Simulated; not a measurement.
# Structure of ZrBr₃

ZrBr₃ (space group P6₃/mcm, No. 193), with a = 6.543 Å and c = 6.077 Å. The picture shows the structure after relaxing cell and atoms with LDA.

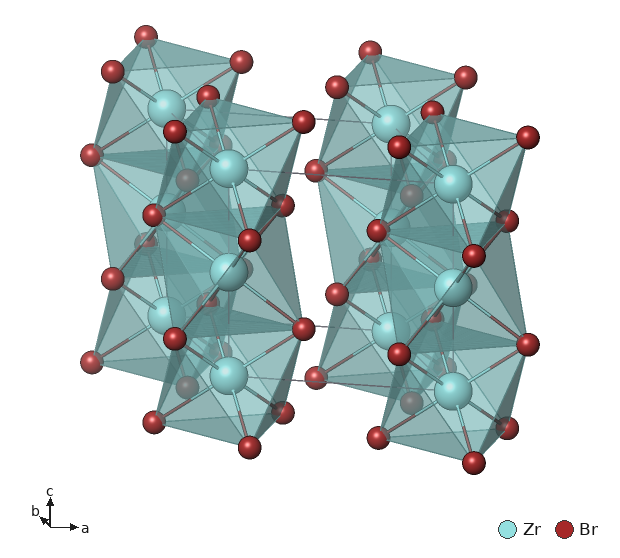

The Zr atoms sit inside the shaded polyhedra. Thin lines mark the conventional cell. Atoms beyond the cell are drawn where they complete the neighbours of those inside.

Around each Zr lie six Br, at the corners of a regular octahedron, 2.66 Å away. The ZrBr₆ octahedra share faces with one another. Each Br is bound to two Zr. The bonds drawn link the atoms into chains.

With 2 formula units in a cell of 225.3 Å³ the density is 4.88 g/cm³. The structure is taken as given: this run doesn't tell whether it is the form that the compound takes at room conditions.

Run time: 97 s on 1 thread of Arm Neoverse V2, shared host (cell relaxation, LDA, ZrBr3, 8 atoms, k-mesh 7×7×6, cutoff 420 eV).
